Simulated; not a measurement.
**Mo2C (101): surface energy and levels**

Aim: for Mo2C, relax the bulk, then cut the (101) surface, relax it and get its surface energy and levels.

Program: an electronic-structure code. Level of theory: DFT LDA, scalar-relativistic, plane waves, PAW. These are calculated values, not measurements.

### 1 Starting point

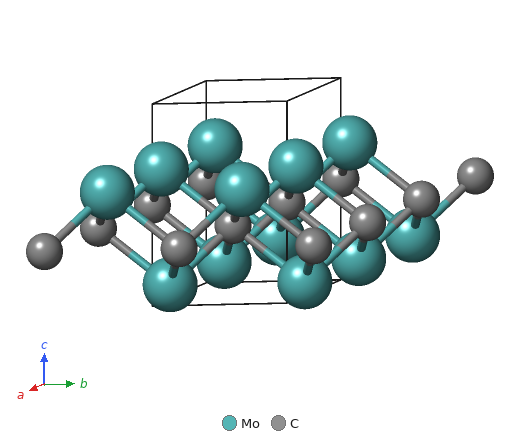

Start, viewed slightly off an axis; molybdenum teal, carbon grey. 3×2×1 cells are drawn. Atoms on the faces are drawn again on the opposite ones.

Structure file:

```
Mo C
1.0
     3.05605    0.00000    0.00000
    -1.52802    2.64662    0.00000
     0.00000    0.00000    4.63896
Mo C
2 1
Direct
  0.33333 0.66667 0.24977
  0.66667 0.33333 0.75023
  0.00000 0.00000 0.50000
```

The structure comes from the Materials Project (structure only).

### 2 Quick check of gap, pressure and forces

The input, input.yaml:

```yaml
crystal:
  lattice:
    - [3.0560497016, 0.0, 0.0]
    - [-1.5280248508, 2.6466166768, 0.0]
    - [0.0, 0.0, 4.63895685]
  atoms:
    - { symbol: Mo, position: [0.33333333, 0.66666667, 0.24976843] }
    - { symbol: Mo, position: [0.66666667, 0.33333333, 0.75023157] }
    - { symbol: C, position: [0.0, 0.0, 0.5] }
basis:
  ecutwfc: 420
kpoints:
  mp_grid: { grid: [6, 6, 4] }
hamiltonian:
  xc: lda
scf:
  occupations: { method: gaussian, width: 0.1 }
output:
  forces: true
  stress: true
  eigenvalues: true
```

Launch:

```bash
$ dft run input.yaml --threads 2 --pin off --max-ram 5120MiB --backend cpu --events-out ev --progress --plain --runs-dir out
```

Log, cut to the lines that bear on the results:

```text
Warning: RAYON_NUM_THREADS=2 ignored (pool sized by the plan → 2); use --threads N
[...]
Pseudopotentials: kind: paw
Pseudopotential: Mo, paw, valence charge 14, recommended cutoff 420 eV (normal), Mo.paw
Pseudopotential: C, paw, valence charge 4, recommended cutoff 420 eV (normal), C.paw
Functional definition: SPW92
[...]
Crystal: 3 atoms, lattice volume = 37.521 Å³
Basis set: ecut = 420 eV, 735 PW (Γ)
Bands: 20, of which v1, the nominal top of the filled ones, is band 16 counted from 1 (15 counted from 0)
Symmetry: 12 space group operations
Space group: P-3m1 (ITA 164), of the structure as read, at distance tolerance 3.3e-5 Å
k-points: 24 of 144
[...]
E sigma→0 (E₀):  -9929.062786 eV
Entropy (-TS):   -0.007715 eV (-2.572 meV/atom)
Fermi energy:    19.601515 eV
[...]
--- Forces (eV/Å), atoms counted from 1 ---
  atom   1  Mo     0.00000000     0.00000000     0.33496754
  atom   2  Mo    -0.00000000    -0.00000000    -0.33496754
  atom   3  C      0.00000000    -0.00000000     0.00000000
[...]
--- Stress (GPa, compression-positive) ---
      -10.994052       0.000000       0.000000
        0.000000     -10.994052      -0.000000
       -0.000000       0.000000     -10.206681
  P = ⅓ Tr σ = -10.7316 GPa (-107.316 kbar)
--- Band table (eV; the first three rows and the last of 24) ---
  k-point 0: bands = ["-41.8688", "-41.7025", "-16.4783", "-15.7727", "-15.7727", "-15.6239", "-15.6239", "-15.4570", "6.6375", "12.3269", "14.5440", "14.5440", "17.1395", "18.2774", "18.2990", "18.2990", "18.5102", "18.5102", "20.0958", "20.0958"]
[...]
```

Wall time 0.72 s (2 threads of Arm Neoverse V1, shared host); peak memory 0.28 GiB.

The probe gives pressure -10.7 GPa, largest force 0.33 eV/Å, gap on this mesh none (metal). With stress or forces this large, a rough relaxation on a coarse mesh goes ahead of the careful one.

### 3 A loose first relaxation

input.yaml: that of step 2 with these lines changed.

```diff
@@ -12,3 +12,3 @@
 kpoints:
-  mp_grid: { grid: [6, 6, 4] }
+  mp_grid: { grid: [9, 9, 4] }
 hamiltonian:
@@ -21 +21,6 @@
   eigenvalues: true
+relax:
+  adjacent_minimum: "off"
+  f_tol: 0.05
+  max_steps: 80
+  cell: { stress_tol: 0.5 }
```

Launch:

```bash
$ dft run input.yaml --threads 2 --pin off --max-ram 5120MiB --backend cpu --events-out ev --progress --plain --runs-dir out
```

Log:

```text
Warning: RAYON_NUM_THREADS=2 ignored (pool sized by the plan → 2); use --threads N
Engine: dft, aarch64-unknown-linux-gnu
[... 4 set-up lines as earlier in the session ...]
  exchange = slater_x
  correlation = pw_c
Crystal: 3 atoms, lattice volume = 37.521 Å³
Basis set: ecut = 420 eV, 735 PW (Γ)
Bands: 20, of which v1, the nominal top of the filled ones, is band 16 counted from 1 (15 counted from 0)
[... 2 set-up lines as earlier in the session ...]
k-points: 43 of 324
Non-local potential: Mo, projectors of the file, l = 0: 3, l = 1: 2, l = 2: 2, l = 3: 1
Non-local potential: C, projectors of the file, l = 0: 2, l = 1: 2, l = 2: 1
PAW form: soft (Blöchl's): semilocal exchange-correlation on the pseudo side does not see the compensation charge
PAW frozen core: Mo, regenerated for the run's functional, and the local potential with it (the file was generated under x = pbe(κ = 0.804, μ = 0.2195149727645171), c = pbe(β = 0.06672455060314922))
PAW frozen core: C, regenerated for the run's functional, and the local potential with it (the file was generated under x = pbe(κ = 0.804, μ = 0.2195149727645171), c = pbe(β = 0.06672455060314922))
PAW one-centre angular grid: Mo, 590 points (default); XC on 64 Gauss nodes
PAW one-centre angular grid: C, 110 points (default); XC on 64 Gauss nodes
Initial density: superposition of atomic densities (neutral atoms: chi_scale 0, normalization atom), corrected by the library's trained network
Initial wavefunctions: pseudopotential atomic-orbital guess
Functional: x = slater, c = lda
SCF iter   1: F=—  HF=-9929.051012 eV  |F-HF|=—  |Δ(HF+E_count)|=         —  Δρ=8.44e-3  dr2=1.59e-2  ethr=1.77e-3  ⟨swp⟩=5.1  Hψ=3943  notcnv=0
preconditioner: auto → none  [metal: Δε(μ)=0.074 eV  Ē_g=6.307 eV  σ=0.100 eV  W_gap=0.39  n_scr=8 (ndim 8)  ℏωp=24.2 eV  f_vac=0.000  D(μ)=1.52/eV (n_scr^D=8)  sad-step TF]
SCF iter   2: F=—  HF=-9929.048844 eV  |F-HF|=—  |Δ(HF+E_count)|=   2.17e-3  Δρ=4.76e-3  dr2=5.12e-3  ethr=4.95e-5  ⟨swp⟩=1.0  Hψ=1206  notcnv=0
SCF iter   3: F=—  HF=-9929.047996 eV  |F-HF|=—  |Δ(HF+E_count)|=   8.48e-4  Δρ=3.34e-4  dr2=3.96e-5  ethr=1.60e-5  ⟨swp⟩=2.0  Hψ=1085  notcnv=0
SCF iter   4: F=—  HF=-9929.047994 eV  |F-HF|=—  |Δ(HF+E_count)|=   1.30e-6  Δρ=1.66e-4  dr2=3.17e-5  ethr=1.24e-7  ⟨swp⟩=2.0  Hψ=1507  notcnv=0
SCF iter   5: F=—  HF=-9929.047986 eV  |F-HF|=—  |Δ(HF+E_count)|=   7.98e-6  Δρ=6.23e-5  dr2=1.29e-6  ethr=9.92e-8  ⟨swp⟩=2.0  Hψ=1159  notcnv=0
SCF iter   6: F=—  HF=-9929.047986 eV  |F-HF|=—  |Δ(HF+E_count)|=   4.76e-7  Δρ=2.14e-5  dr2=1.57e-7  ethr=4.04e-9  ⟨swp⟩=2.9  Hψ=1545  notcnv=0
SCF iter   7: F=-9929.047986 eV  HF=-9929.047986 eV  |F-HF|=5.48e-9  |Δ(HF+E_count)|=   5.15e-8  Δρ=4.97e-6  dr2=6.89e-9  ethr=3.13e-10  ⟨swp⟩=4.6  Hψ=2860  notcnv=0
SCF 1 converged in 7 iterations: F = -9929.047986 eV  dr2 = 6.89e-9
relax step   1: F+E_penalty+E_count = -9929.04798590 eV  Δ(F+E_penalty+E_count) = +0.000e0 eV  max|allowed force component| = 3.876e-1 eV/Å  Δτ_max = 0.0000 Å  P = -10.683 GPa  Ω = 37.521 Å³  (7 SCF iters, dr2 threshold 1.00e-7 eV, accepted)
Crystal: 3 atoms, lattice volume = 34.647 Å³
Basis set: ecut = 420 eV, 651 PW (Γ)
Initial density: handed on by an earlier stage of this run
Initial wavefunctions: those handed on with the density
iter 1 solved again at ethr=1.38e-4 eV; its pass at ethr=3.10e-3 eV (dr2=4.41e-2 eV) is discarded
SCF iter   1: F=—  HF=-9928.997193 eV  |F-HF|=—  |Δ(HF+E_count)|=         —  Δρ=1.20e-2  dr2=4.57e-2  ethr=1.38e-4  ⟨swp⟩=1.0  Hψ=5262  notcnv=0
preconditioner: auto → none  [metal: Δε(μ)=0.054 eV  Ē_g=6.767 eV  σ=0.100 eV  W_gap=0.28  n_scr=8 (ndim 8)  ℏωp=25.2 eV  f_vac=0.000  D(μ)=2.50/eV (n_scr^D=22)]
SCF iter   2: F=—  HF=-9928.987375 eV  |F-HF|=—  |Δ(HF+E_count)|=   9.82e-3  Δρ=3.82e-3  dr2=2.11e-3  ethr=1.38e-4  ⟨swp⟩=2.0  Hψ=1179  notcnv=0
SCF iter   3: F=—  HF=-9928.987255 eV  |F-HF|=—  |Δ(HF+E_count)|=   1.20e-4  Δρ=1.40e-3  dr2=5.13e-4  ethr=6.58e-6  ⟨swp⟩=2.0  Hψ=1184  notcnv=0
SCF iter   4: F=—  HF=-9928.987209 eV  |F-HF|=—  |Δ(HF+E_count)|=   4.60e-5  Δρ=5.30e-4  dr2=9.73e-5  ethr=1.60e-6  ⟨swp⟩=2.0  Hψ=1266  notcnv=0
SCF iter   5: F=—  HF=-9928.987194 eV  |F-HF|=—  |Δ(HF+E_count)|=   1.46e-5  Δρ=1.06e-4  dr2=1.15e-6  ethr=3.04e-7  ⟨swp⟩=2.0  Hψ=1170  notcnv=0
SCF iter   6: F=-9928.987195 eV  HF=-9928.987195 eV  |F-HF|=5.64e-9  |Δ(HF+E_count)|=   2.76e-7  Δρ=1.97e-5  dr2=2.29e-8  ethr=9.37e-10  ⟨swp⟩=5.3  Hψ=3863  notcnv=0
SCF 2 converged in 6 iterations: F = -9928.987195 eV  dr2 = 2.29e-8
relax step   2: F+E_penalty+E_count = -9928.98719458 eV  Δ(F+E_penalty+E_count) = +6.079e-2 eV  max|allowed force component| = 9.664e-1 eV/Å  Δτ_max = 0.0404 Å  P = +13.176 GPa  Ω = 34.647 Å³  energy of the carried Pulay correction = +3.244e-3 eV  (6 SCF iters, dr2 threshold 3.00e-7 eV, rejected (line search))
Crystal: 3 atoms, lattice volume = 36.395 Å³
Basis set: ecut = 420 eV, 711 PW (Γ)
iter 1 solved again at ethr=3.32e-5 eV; its pass at ethr=3.10e-3 eV (dr2=1.06e-2 eV) is discarded
SCF iter   1: F=—  HF=-9929.093275 eV  |F-HF|=—  |Δ(HF+E_count)|=         —  Δρ=6.98e-3  dr2=1.06e-2  ethr=3.32e-5  ⟨swp⟩=1.2  Hψ=5520  notcnv=0
preconditioner: auto → none  [metal: Δε(μ)=0.085 eV  Ē_g=6.492 eV  σ=0.100 eV  W_gap=0.45  n_scr=8 (ndim 8)  ℏωp=24.6 eV  f_vac=0.000  D(μ)=1.55/eV (n_scr^D=22)]
SCF iter   2: F=—  HF=-9929.091311 eV  |F-HF|=—  |Δ(HF+E_count)|=   1.96e-3  Δρ=2.94e-3  dr2=1.06e-3  ethr=3.32e-5  ⟨swp⟩=2.0  Hψ=1060  notcnv=0
SCF iter   3: F=—  HF=-9929.091291 eV  |F-HF|=—  |Δ(HF+E_count)|=   2.01e-5  Δρ=7.29e-4  dr2=7.47e-5  ethr=3.31e-6  ⟨swp⟩=1.0  Hψ=861  notcnv=0
SCF iter   4: F=—  HF=-9929.091293 eV  |F-HF|=—  |Δ(HF+E_count)|=   1.58e-6  Δρ=8.80e-5  dr2=1.50e-6  ethr=2.33e-7  ⟨swp⟩=2.0  Hψ=1173  notcnv=0
SCF iter   5: F=—  HF=-9929.091289 eV  |F-HF|=—  |Δ(HF+E_count)|=   4.24e-6  Δρ=2.19e-5  dr2=1.16e-7  ethr=4.69e-9  ⟨swp⟩=2.1  Hψ=1467  notcnv=0
SCF iter   6: F=—  HF=-9929.091289 eV  |F-HF|=—  |Δ(HF+E_count)|=   1.17e-8  Δρ=9.51e-6  dr2=5.05e-8  ethr=3.63e-10  ⟨swp⟩=2.4  Hψ=1497  notcnv=0
SCF iter   7: F=—  HF=-9929.091289 eV  |F-HF|=—  |Δ(HF+E_count)|=   1.12e-8  Δρ=3.40e-6  dr2=3.65e-9  ethr=1.58e-10  ⟨swp⟩=2.0  Hψ=1128  notcnv=0
SCF iter   8: F=-9929.091289 eV  HF=-9929.091289 eV  |F-HF|=1.15e-10  |Δ(HF+E_count)|=  6.80e-10  Δρ=7.06e-7  dr2=1.55e-10  ethr=9.37e-12  ⟨swp⟩=4.0  Hψ=2733  notcnv=0
SCF 3 converged in 8 iterations: F = -9929.091289 eV  dr2 = 1.55e-10
relax step   3: F+E_penalty+E_count = -9929.09128867 eV  Δ(F+E_penalty+E_count) = -4.330e-2 eV  max|allowed force component| = 1.889e-1 eV/Å  Δτ_max = 0.0040 Å  P = -1.691 GPa  Ω = 36.395 Å³  energy of the carried Pulay correction = +1.241e-3 eV  (8 SCF iters, accepted)
Crystal: 3 atoms, lattice volume = 36.262 Å³
iter 1 solved again at ethr=7.33e-6 eV; its pass at ethr=3.10e-3 eV (dr2=2.34e-3 eV) is discarded
SCF iter   1: F=—  HF=-9929.093529 eV  |F-HF|=—  |Δ(HF+E_count)|=         —  Δρ=1.69e-3  dr2=1.83e-3  ethr=7.33e-6  ⟨swp⟩=2.1  Hψ=4935  notcnv=0
preconditioner: auto → none  [metal: Δε(μ)=0.092 eV  Ē_g=6.546 eV  σ=0.100 eV  W_gap=0.48  n_scr=8 (ndim 8)  ℏωp=24.7 eV  f_vac=0.000  D(μ)=1.43/eV (n_scr^D=8)]
SCF iter   2: F=—  HF=-9929.093185 eV  |F-HF|=—  |Δ(HF+E_count)|=   3.44e-4  Δρ=4.95e-4  dr2=1.88e-4  ethr=5.71e-6  ⟨swp⟩=2.0  Hψ=1212  notcnv=0
SCF iter   3: F=—  HF=-9929.093141 eV  |F-HF|=—  |Δ(HF+E_count)|=   4.47e-5  Δρ=2.27e-4  dr2=1.56e-5  ethr=5.86e-7  ⟨swp⟩=2.0  Hψ=1302  notcnv=0
SCF iter   4: F=—  HF=-9929.093138 eV  |F-HF|=—  |Δ(HF+E_count)|=   2.48e-6  Δρ=9.91e-5  dr2=1.19e-6  ethr=4.86e-8  ⟨swp⟩=2.0  Hψ=1183  notcnv=0
iter 5 did not close the SCF: its close was put off for the readings that it lacked (scf_convergence_deferred on its scf_iter line)
SCF iter   5: F=-9929.093138 eV  HF=-9929.093138 eV  |F-HF|=7.09e-11  |Δ(HF+E_count)|=   1.63e-8  Δρ=1.61e-5  dr2=2.81e-8  ethr=3.71e-9  ⟨swp⟩=2.0  Hψ=995  notcnv=0
SCF iter   6: F=-9929.093138 eV  HF=-9929.093138 eV  |F-HF|=7.28e-11  |Δ(HF+E_count)|=   4.38e-9  Δρ=2.22e-6  dr2=3.64e-10  ethr=8.78e-11  ⟨swp⟩=1.1  Hψ=2680  notcnv=0
SCF 4 converged in 6 iterations: F = -9929.093138 eV  dr2 = 3.64e-10
relax step   4: F+E_penalty+E_count = -9929.09313830 eV  Δ(F+E_penalty+E_count) = -1.850e-3 eV  max|allowed force component| = 5.069e-4 eV/Å  Δτ_max = 0.0047 Å  P = -0.035 GPa  Ω = 36.262 Å³  energy of the carried Pulay correction = +1.390e-3 eV  (6 SCF iters, dr2 threshold 3.00e-7 eV, accepted)
Initial wavefunctions: pseudopotential atomic-orbital guess (no wavefunctions were taken with the density)
iter 1 solved again at ethr=4.23e-8 eV; its pass at ethr=3.10e-3 eV (dr2=1.35e-5 eV) is discarded
SCF iter   1: F=—  HF=-9929.091935 eV  |F-HF|=—  |Δ(HF+E_count)|=         —  Δρ=1.06e-4  dr2=7.80e-7  ethr=4.23e-8  ⟨swp⟩=3.4  Hψ=6470  notcnv=0
preconditioner: auto → none  [metal: Δε(μ)=0.094 eV  Ē_g=6.539 eV  σ=0.100 eV  W_gap=0.49  n_scr=8 (ndim 8)  ℏωp=24.7 eV  f_vac=0.000  D(μ)=1.43/eV (n_scr^D=8)]
SCF iter   2: F=—  HF=-9929.091938 eV  |F-HF|=—  |Δ(HF+E_count)|=   3.47e-6  Δρ=5.04e-5  dr2=1.21e-7  ethr=2.44e-9  ⟨swp⟩=2.0  Hψ=1062  notcnv=0
SCF iter   3: F=—  HF=-9929.091938 eV  |F-HF|=—  |Δ(HF+E_count)|=   7.95e-8  Δρ=1.29e-5  dr2=2.59e-8  ethr=3.77e-10  ⟨swp⟩=2.0  Hψ=1153  notcnv=0
SCF iter   4: F=—  HF=-9929.091938 eV  |F-HF|=—  |Δ(HF+E_count)|=   2.59e-9  Δρ=3.01e-6  dr2=6.36e-9  ethr=8.08e-11  ⟨swp⟩=2.0  Hψ=1236  notcnv=0
iter 5 did not close the SCF: its close was put off for the readings that it lacked (scf_convergence_deferred on its scf_iter line)
SCF iter   5: F=-9929.091938 eV  HF=-9929.091938 eV  |F-HF|=4.00e-11  |Δ(HF+E_count)|=   1.43e-9  Δρ=6.74e-7  dr2=8.76e-11  ethr=1.99e-11  ⟨swp⟩=2.0  Hψ=1168  notcnv=0
SCF iter   6: F=-9929.091938 eV  HF=-9929.091938 eV  |F-HF|=1.82e-12  |Δ(HF+E_count)|=  1.82e-12  Δρ=1.20e-7  dr2=2.01e-12  ethr=1.00e-12  ⟨swp⟩=1.6  Hψ=2277  notcnv=0
SCF 5 converged in 6 iterations: F = -9929.091938 eV  dr2 = 2.01e-12
relax step   5: F+E_penalty+E_count = -9929.09193825 eV  Δ(F+E_penalty+E_count) = +1.200e-3 eV  max|allowed force component| = 5.974e-4 eV/Å  Δτ_max = 0.0000 Å  P = -0.080 GPa  Ω = 36.262 Å³  stress off target by 1.48e-1 GPa  SCF on the basis re-selected at this cell (its energy is not comparable with the rows above)  (6 SCF iters)
basis re-selected at this cell: Δ(F+E_penalty+E_count) = +1.200e-3 eV, ΔP = -0.045 GPa vs the last step (what re-selecting the basis moved, of the pressure what is left beyond the Pulay correction that the steps carried, after the strain that the cell walked since its last selection, with what the two solves' SCF thresholds leave and, on support functions, any second-order correction that the steps lacked; it is no measure of the basis error at this ecutwfc). This SCF's stress stands 1.48e-1 GPa from its target on what of the cell is left free (relax.cell.stress_tol is 5.00e-1 GPa) and its largest allowed force component is 5.97e-4 eV/Å (relax.f_tol is 5.00e-2 eV/Å): within both
SCF converged after 6 iterations
Free energy (F): -9929.091938 eV
Harris-Foulkes:  -9929.091938 eV  (|F-HF|=1.82e-12)
Internal energy: -9929.084766 eV  (E = F + TS)
E sigma→0 (E₀):  -9929.088352 eV
Entropy (-TS):   -0.007172 eV (-2.391 meV/atom)
Fermi energy:    20.391652 eV
--- Per-component energies (eV) ---
  E_band       = -97.912214
  E_kinetic    = 976.234592
  E_local      = -1703.764213  (includes V_loc(G=0)·N_el)
  E_nonlocal   = 322.482159
  E_hartree    = 564.109392
  E_xc         = -414.861787
  E_vxc        = -519.663102  (∫ρ·V_xc dr)
  E_paw        = -6269.942008  (= ΣΔE_a)
  E_vpaw       = -301.420413  (= ΣTr[D̂ρ^β])
  E_aug_tail   = 0.000022  (compensation charges beyond the density's cutoff)
  E_ewald      = -3404.351388
  E_core_change = 1.008465  (= ΣΔE_core)
  E_smearing   = -0.007172  (= −TS)
  E_closure    = -0.000000  (closes the sum)
  Σ components = -9929.091938   (vs F -9929.091938, Δ=0.00e0)
--- Forces (eV/Å), atoms counted from 1 ---
  atom   1  Mo     0.00000000     0.00000000    -0.00059739
  atom   2  Mo    -0.00000000    -0.00000000     0.00059739
  atom   3  C      0.00000000     0.00000000     0.00000000
  max |Σ_I F_I| component: 2.17e-19 eV/Å
--- Stress (GPa, compression-positive) ---
       -0.045695       0.000000      -0.000000
        0.000000      -0.045695       0.000000
       -0.000000       0.000000      -0.147679
  P = ⅓ Tr σ = -0.0797 GPa (-0.797 kbar)
--- Band table (eV; the first three rows and the last of 43) ---
  k-point 0: bands = ["-41.0643", "-40.8738", "-15.7507", "-14.9424", "-14.9424", "-14.7802", "-14.7802", "-14.6114", "7.2832", "12.8845", "15.1612", "15.1612", "17.9457", "18.9815", "19.0366", "19.0366", "19.2806", "19.2806", "20.9196", "20.9196"]
  k-point 1: bands = ["-41.0370", "-40.9019", "-15.5958", "-14.9188", "-14.9188", "-14.8041", "-14.8041", "-14.7850", "7.5032", "12.7823", "14.9959", "14.9959", "17.7624", "18.5283", "18.5283", "18.5527", "20.0111", "20.0111", "21.5542", "21.5542"]
  k-point 2: bands = ["-40.9775", "-40.9622", "-15.2700", "-15.1292", "-14.8631", "-14.8631", "-14.8600", "-14.8600", "7.7446", "12.6363", "14.8566", "14.8566", "17.5933", "18.1781", "18.1781", "18.2915", "21.1371", "21.1371", "21.7348", "21.7348"]
  k-point 42: bands = ["-40.8848", "-40.8848", "-15.5374", "-15.5374", "-15.3647", "-15.2828", "-14.8037", "-14.8037", "8.5585", "13.8131", "13.8131", "15.1841", "17.6803", "18.1589", "18.1589", "19.7882", "20.8319", "20.8319", "23.7212", "23.7212"]
--- Relaxed structure (4 steps of the walk, 3 accepted, 1 SCFs on fresh bases) ---
  F+E_penalty+E_count = -9929.09193825 eV   max|allowed force component| = 5.974e-4 eV/Å   (the final SCF, on the basis selected at the relaxed cell)
  cell:  # Å, volume = 36.2622 Å³
    - [3.0181826654477595, 0.0, -2.3441336636267607e-34]
    - [-1.5090913327238797, 2.613822861539589, 3.365333567288635e-33]
    - [-3.55829779552712e-34, 5.693276472843392e-33, 4.596553749260405]
  atoms:
    - { symbol: Mo, position: [0.33333333333333337, 0.6666666666666667, 0.24991266393443887] }
    - { symbol: Mo, position: [0.6666666666666667, 0.33333333333333337, 0.7500873360655611] }
    - { symbol: C, position: [1.5880745437761364e-35, -2.425650279297922e-35, 0.49999999999999994] }
```

Run time: 5.6 s. Hardware: 2 threads of Arm Neoverse V1, shared host; peak memory 0.32 GiB.

Step by step:

| step | E - E(step 1) (eV/cell) | largest force component (eV/Å) | pressure (GPa) | volume (Å³) |
| --- | --- | --- | --- | --- |
| 1 | 0.0000 | 0.3876 | -10.68 | 37.52 |
| 2 | 0.0608 | 0.9664 | 13.18 | 34.65 |
| 3 | -0.0433 | 0.1889 | -1.69 | 36.39 |
| 4 | -0.0452 | 0.0005 | -0.03 | 36.26 |
| 5 | -0.0440 | 0.0006 | -0.08 | 36.26 |

Step 1 is the start. Step 5 repeats the geometry before it on a plane-wave basis chosen anew for that cell, so its energy need not be comparable with the rows above. Step 2 was tried and not accepted.

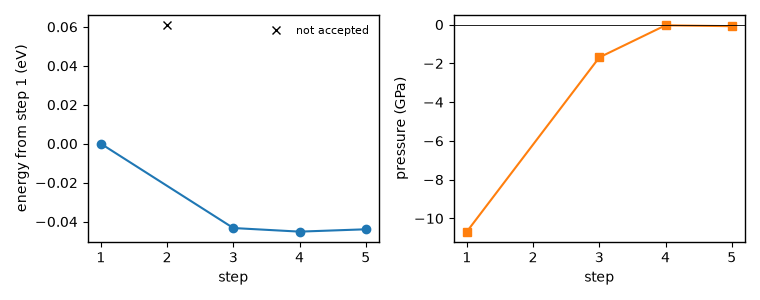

Energy and pressure along the relaxation.

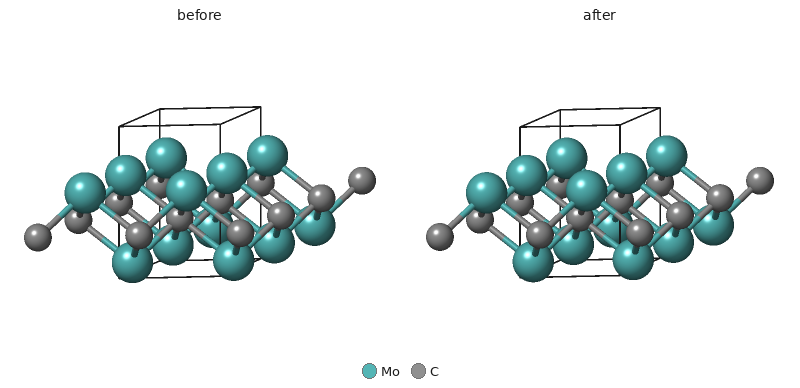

Before and after, at one scale. The change is too small to see at this scale.

|  | before | after | change |
| --- | --- | --- | --- |
| a (Å) | 3.056 | 3.018 | -1.2 % |
| b (Å) | 3.056 | 3.018 | -1.2 % |
| c (Å) | 4.639 | 4.597 | -0.9 % |
| volume (Å³/atom) | 12.51 | 12.09 | -3.4 % |
| shortest distance (Å) | 2.112 | 2.088 | -1.2 % |
| space group (0.01 Å) | P-3m1 | P-3m1 | same |

The run keeps the 12 symmetry operations of the start, so it could not have lowered the symmetry.

[end of part 1 of 4]
